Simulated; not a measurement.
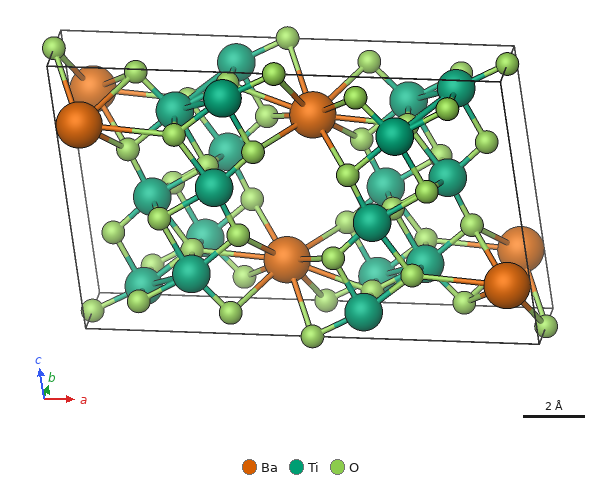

Fig. 1: The structure (ball-and-stick view of the cell 2 times as large as that of the calculation, set on its symmetry axes, seen at an oblique angle).

Ba₂Ti₆O₁₃: field-gradient calculation (part 1 of 2)

Ba₂Ti₆O₁₃ (C2/m, 21 atoms in the cell), computed with DFT, PBE, plane waves, PAW, no spin polarisation.

The structure derives from a Materials Project entry.

### Input file
```yaml
crystal:
  lattice:
    - [7.5197558518, -1.98181239, 0.0]
    - [7.5197558518, 1.98181239, 0.0]
    - [-1.284827289, 0.0, 9.015322543]
  atoms:
    - { symbol: Ba, position: [0.94781518, 0.94781518, 0.22079293] }
    - { symbol: Ba, position: [0.05218482, 0.05218482, 0.77920707] }
    - { symbol: Ti, position: [0.3305952, 0.3305952, 0.55628894] }
    - { symbol: Ti, position: [0.6694048, 0.6694048, 0.44371106] }
    - { symbol: Ti, position: [0.74783395, 0.74783395, 0.77660073] }
    - { symbol: Ti, position: [0.25216605, 0.25216605, 0.22339927] }
    - { symbol: Ti, position: [0.37849791, 0.37849791, 0.89992681] }
    - { symbol: Ti, position: [0.62150209, 0.62150209, 0.10007319] }
    - { symbol: O, position: [0.5, 0.5, 0.0] }
    - { symbol: O, position: [0.57148603, 0.57148603, 0.30204083] }
    - { symbol: O, position: [0.42851397, 0.42851397, 0.69795917] }
    - { symbol: O, position: [0.63113819, 0.63113819, 0.6221052] }
    - { symbol: O, position: [0.36886181, 0.36886181, 0.3778948] }
    - { symbol: O, position: [0.67358943, 0.67358943, 0.92042886] }
    - { symbol: O, position: [0.32641057, 0.32641057, 0.07957114] }
    - { symbol: O, position: [0.80082294, 0.80082294, 0.56927678] }
    - { symbol: O, position: [0.12648046, 0.12648046, 0.11108848] }
    - { symbol: O, position: [0.87351954, 0.87351954, 0.88891152] }
    - { symbol: O, position: [0.74096621, 0.74096621, 0.24649205] }
    - { symbol: O, position: [0.25903379, 0.25903379, 0.75350795] }
    - { symbol: O, position: [0.19917706, 0.19917706, 0.43072322] }
kpoints:
  mp_grid: { grid: [9, 9, 4] }
scf:
  occupations: { method: cold, width: 0.005 }
hamiltonian:
  xc: pbe
  pseudopotentials: { kind: paw, frozen_core: stored }
output:
  forces: true
  stress: true
  populations: true
  efg: { quadrupole_moments_barn: { Ba: 0.236, Ti: 0.247, O: -0.02558 } }
basis:
  ecutwfc: "350 eV"
```

Launched with:
```bash
dft run input.yaml --threads 1 --pin off --max-ram 3072MiB --backend cpu --events-out ev --progress --plain --runs-dir out
```

### The program's output
```
Warning: basis.ecutwfc = 350 eV is below the records' recommended 420 eV, and the density's cutoff is lower with it unless basis.ecutrho_ratio is high enough to keep the records' density cutoff: compare with a run at a higher cutoff
Ba: output.efg is read without spin–orbit coupling, which moves field gradients at and beside such atoms by some per cent and up to a factor of two; PAW files take it under magnetization.noncollinear and magnetization.spin_orbit
Engine: dft, x86_64-unknown-linux-gnu
Pseudopotentials: kind: paw
Pseudopotential: Ba, paw, valence charge 10, recommended cutoff 420 eV (normal), Ba.paw
Pseudopotential: Ti, paw, valence charge 12, recommended cutoff 420 eV (normal), Ti.paw
Pseudopotential: O, paw, valence charge 6, recommended cutoff 420 eV (normal), O.paw
Functional definition: PBE
  parameter kappa = 0.804
  parameter beta = 0.06672455060314922
  exchange = pbe_x(kappa = kappa, mu = beta*pi^2/3)
  correlation = pbe_c(beta = beta)
Crystal: 21 atoms, lattice volume = 268.706 Å³
Basis set: ecut = 350 eV, 3959 PW (Γ), exchange–correlation on 96×96×120 points (8 copies of the dense FFT grid, shifted against one another)
Bands: 106, of which v1, the nominal top of the filled ones, is band 85 counted from 1 (84 counted from 0)
Symmetry: 4 space group operations
Space group: C2/m (ITA 12), of the structure as read, at distance tolerance 6.5e-5 Å
k-points: 95 of 324
Non-local potential: Ba, projectors of the file, l = 0: 3, l = 1: 2, l = 2: 2, l = 3: 2
Non-local potential: Ti, projectors of the file, l = 0: 3, l = 1: 2, l = 2: 3, l = 3: 1
Non-local potential: O, projectors of the file, l = 0: 2, l = 1: 2, l = 2: 1
PAW form: soft (Blöchl's): semilocal exchange-correlation on the pseudo side does not see the compensation charge
PAW one-centre angular grid: Ba, 194 points (default); XC on 64 Gauss nodes
PAW one-centre angular grid: Ti, 590 points (default); XC on 64 Gauss nodes
PAW one-centre angular grid: O, 110 points (default); XC on 64 Gauss nodes
Initial density: superposition of atomic densities (neutral atoms: chi_scale 0, normalization atom), corrected by the library's trained network
Initial wavefunctions: pseudopotential atomic-orbital guess
Functional: x = pbe(κ = 0.804, μ = 0.2195149727645171), c = pbe(β = 0.06672455060314922)
SCF iter   1: F=—  HF=-34305.165561 eV  |F-HF|=—  |Δ(HF+E_count)|=         —  Δρ=1.29e-2  dr2=7.35e-1  ethr=1.77e-3  ⟨swp⟩=6.1  Hψ=41322  notcnv=0  defer=75
preconditioner: auto → LDOS  [metal: Δε(μ)=0.003 eV  Ē_g=10.356 eV  σ=0.005 eV  W_gap=0.45  n_scr=68 (ndim 8)  ℏωp=24.6 eV  f_vac=0.065  D(μ)=8.77/eV (n_scr^D=66)  β→1.0]
SCF iter   2: F=—  HF=-34305.099766 eV  |F-HF|=—  |Δ(HF+E_count)|=   6.58e-2  S|Δr|=    0.00e0  Δρ=1.01e-2  dr2=2.44e-1  ethr=4.33e-4  ⟨swp⟩=2.1  Hψ=15613  notcnv=0  defer=1460
SCF iter   3: F=—  HF=-34305.086734 eV  |F-HF|=—  |Δ(HF+E_count)|=   1.30e-2  S|Δr|=    0.00e0  Δρ=8.52e-3  dr2=2.25e-1  ethr=1.44e-4  ⟨swp⟩=3.4  Hψ=14404  notcnv=0  defer=1460
SCF iter   4: F=—  HF=-34305.051912 eV  |F-HF|=—  |Δ(HF+E_count)|=   3.48e-2  S|Δr|=    0.00e0  Δρ=2.61e-3  dr2=2.53e-2  ethr=1.32e-4  ⟨swp⟩=2.0  Hψ=13372  notcnv=0  defer=1469
SCF iter   5: F=—  HF=-34305.048365 eV  |F-HF|=—  |Δ(HF+E_count)|=   3.55e-3  S|Δr|=    0.00e0  Δρ=1.06e-3  dr2=3.41e-3  ethr=1.49e-5  ⟨swp⟩=3.0  Hψ=14658  notcnv=0  defer=1473
SCF iter   6: F=—  HF=-34305.047861 eV  |F-HF|=—  |Δ(HF+E_count)|=   5.04e-4  S|Δr|=    0.00e0  Δρ=3.81e-4  dr2=3.44e-4  ethr=2.01e-6  ⟨swp⟩=2.3  Hψ=14466  notcnv=0  defer=1473
SCF iter   7: F=—  HF=-34305.047860 eV  |F-HF|=—  |Δ(HF+E_count)|=   7.71e-7  S|Δr|=    0.00e0  Δρ=1.20e-4  dr2=1.98e-5  ethr=2.02e-7  ⟨swp⟩=2.0  Hψ=12758  notcnv=0  defer=1473
SCF iter   8: F=—  HF=-34305.048065 eV  |F-HF|=—  |Δ(HF+E_count)|=   2.05e-4  S|Δr|=    0.00e0  Δρ=5.50e-5  dr2=8.49e-6  ethr=1.17e-8  ⟨swp⟩=2.0  Hψ=14475  notcnv=0  defer=1473
SCF iter   9: F=—  HF=-34305.048065 eV  |F-HF|=—  |Δ(HF+E_count)|=   5.52e-7  S|Δr|=    0.00e0  Δρ=2.61e-5  dr2=2.23e-6  ethr=5.00e-9  ⟨swp⟩=2.0  Hψ=13549  notcnv=0  defer=1473
SCF iter  10: F=—  HF=-34305.048065 eV  |F-HF|=—  |Δ(HF+E_count)|=   7.97e-8  S|Δr|=    0.00e0  Δρ=1.35e-5  dr2=6.24e-7  ethr=1.31e-9  ⟨swp⟩=2.0  Hψ=12092  notcnv=0  defer=1473
SCF iter  11: F=—  HF=-34305.048065 eV  |F-HF|=—  |Δ(HF+E_count)|=   1.39e-8  S|Δr|=    0.00e0  Δρ=6.84e-6  dr2=1.59e-7  ethr=3.67e-10  ⟨swp⟩=2.4  Hψ=12338  notcnv=0  defer=1473
SCF iter  12: F=-34305.048065 eV  HF=-34305.048065 eV  |F-HF|=1.07e-8  |Δ(HF+E_count)|=   4.93e-9  S|Δr|=    0.00e0  Δρ=2.40e-6  dr2=1.62e-8  ethr=5.88e-11  ⟨swp⟩=11.0  Hψ=46186  notcnv=0
SCF 1 converged in 12 iterations: F = -34305.048065 eV  dr2 = 1.62e-8
  greatest PAW one-centre occupation: 0.999 electrons in one spin orbital (limit 2), on the Ti atom at site 3 (counted from 0), in its partial waves of l = 0
```

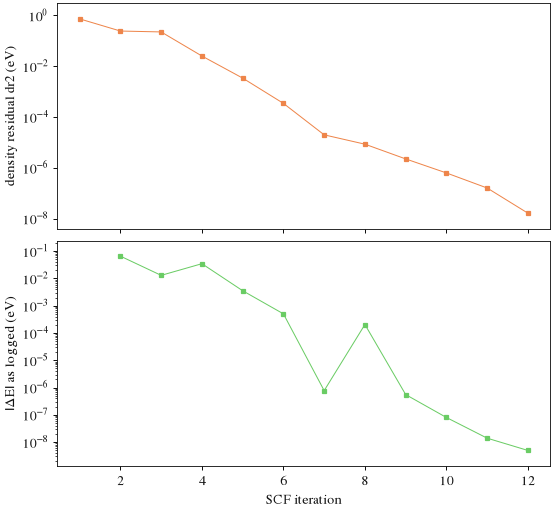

Fig. 2: Convergence of the self-consistent field: density residual dr2 and size of the energy change against the SCF iteration. The residual falls at every step.

```
SCF converged after 12 iterations
Stability not checked: this state was not tested for a lower state beside it, because cold or Methfessel-Paxton smearing, or corrected tetrahedra, fill the levels in a way that the test cannot read (fill_not_monotonic; see scf.lower_state_search)
Free energy (F): -34305.048065 eV
Harris-Foulkes:  -34305.048065 eV  (|F-HF|=1.07e-8)
Internal energy: -34305.048066 eV  (E = F + TS)
E sigma→0 (E₀):  -34305.048066 eV
Entropy (-TS):   0.000001 eV (0.000 meV/atom)
Fermi energy:    11.328609 eV
--- Per-component energies (eV) ---
  E_band       = -1213.522194
  E_kinetic    = 4275.308197
  E_local      = -13573.229303  (includes V_loc(G=0)·N_el)
  E_nonlocal   = 750.245164
  E_hartree    = 5561.804458
  E_xc         = -1896.698188
  E_vxc        = -2248.682448  (∫ρ·V_xc dr)
  E_paw        = -18778.037472  (= ΣΔE_a)
  E_vpaw       = -1540.818436  (= ΣTr[D̂ρ^β])
  E_aug_tail   = 0.046403  (compensation charges beyond the density's cutoff)
  E_ewald      = -10644.487326
  E_smearing   = 0.000001  (= −TS)
  E_closure    = -0.000000  (closes the sum)
  Σ components = -34305.048065   (vs F -34305.048065, Δ=0.00e0)
--- Forces (eV/Å), atoms counted from 1 ---
  atom   1  Ba     0.04844884    -0.00000000     0.00402368
  atom   2  Ba    -0.04844884     0.00000000    -0.00402368
  atom   3  Ti     0.11717123     0.00000000    -0.00985434
  atom   4  Ti    -0.11717123    -0.00000000     0.00985434
  atom   5  Ti     0.11709655     0.00000000     0.16543678
  atom   6  Ti    -0.11709655    -0.00000000    -0.16543678
  atom   7  Ti    -0.18988381     0.00000000    -0.04306803
  atom   8  Ti     0.18988381    -0.00000000     0.04306803
  atom   9  O      0.00000000    -0.00000000     0.00000000
  atom  10  O     -0.13711125    -0.00000000     0.05581142
  atom  11  O      0.13711125     0.00000000    -0.05581142
  atom  12  O     -0.11409111    -0.00000000     0.00011432
  atom  13  O      0.11409111     0.00000000    -0.00011432
  atom  14  O      0.02194591    -0.00000000    -0.17172157
  atom  15  O     -0.02194591     0.00000000     0.17172157
  atom  16  O      0.13959965    -0.00000000    -0.02661367
  atom  17  O     -0.18999238     0.00000000     0.05262651
  atom  18  O      0.18999238    -0.00000000    -0.05262651
  atom  19  O      0.20529584     0.00000000    -0.03280214
  atom  20  O     -0.20529584    -0.00000000     0.03280214
  atom  21  O     -0.13959965     0.00000000     0.02661367
  max |Σ_I F_I| component: 2.78e-17 eV/Å
--- Stress (GPa, compression-positive) ---
        1.991351      -0.000000       0.045692
       -0.000000       1.968824       0.000000
        0.045692       0.000000       2.331949
  P = ⅓ Tr σ = 2.0974 GPa (20.974 kbar)
```

The run behind this (21 atoms in its input) took 2 min (wall time) on one thread of Intel Xeon 6975P-C (Granite Rapids), with a peak memory of 1.5 GiB. The host was shared, and the program was a development build.
